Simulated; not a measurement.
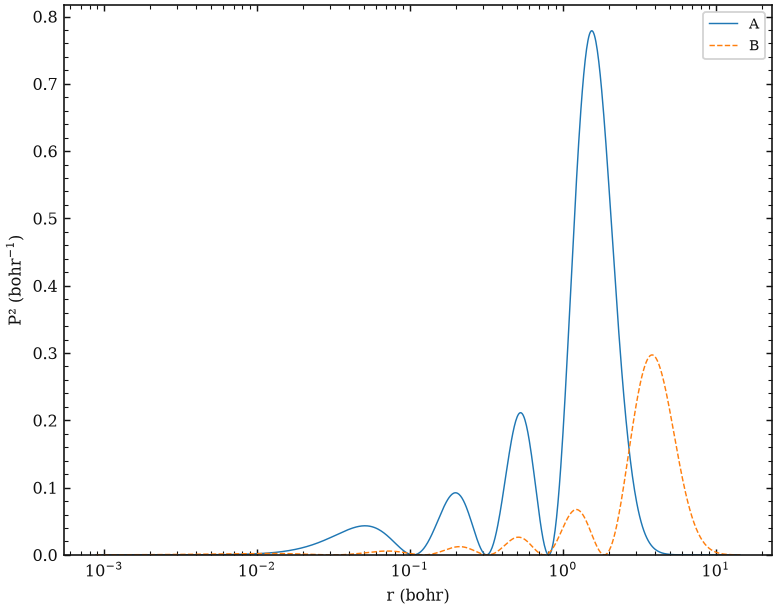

System: atomic lanthanum (La), configuration [Xe] 5d1 6s2 (5d3/2: 1). Level of theory: Dirac Kohn-Sham, PBE, spin-unpolarised, spherical densities, point nucleus. Computed with the in-house radial solver.

The plot shows the radial probability densities P² (large components) of 5p1/2 and 6s.

Which curve belongs to which orbital?

Answer. A is 5p1/2; B is 6s. 5p1/2: outer maximum at 1.54 bohr, ⟨r⟩ = 1.75 bohr, 3 nodes, eigenvalue −24.1 eV; 6s: outer maximum at 3.83 bohr, ⟨r⟩ = 4.43 bohr, 5 nodes, eigenvalue −3.66 eV.

Run time: the run behind this took 0.14 s of wall time on one thread (processor not recorded).
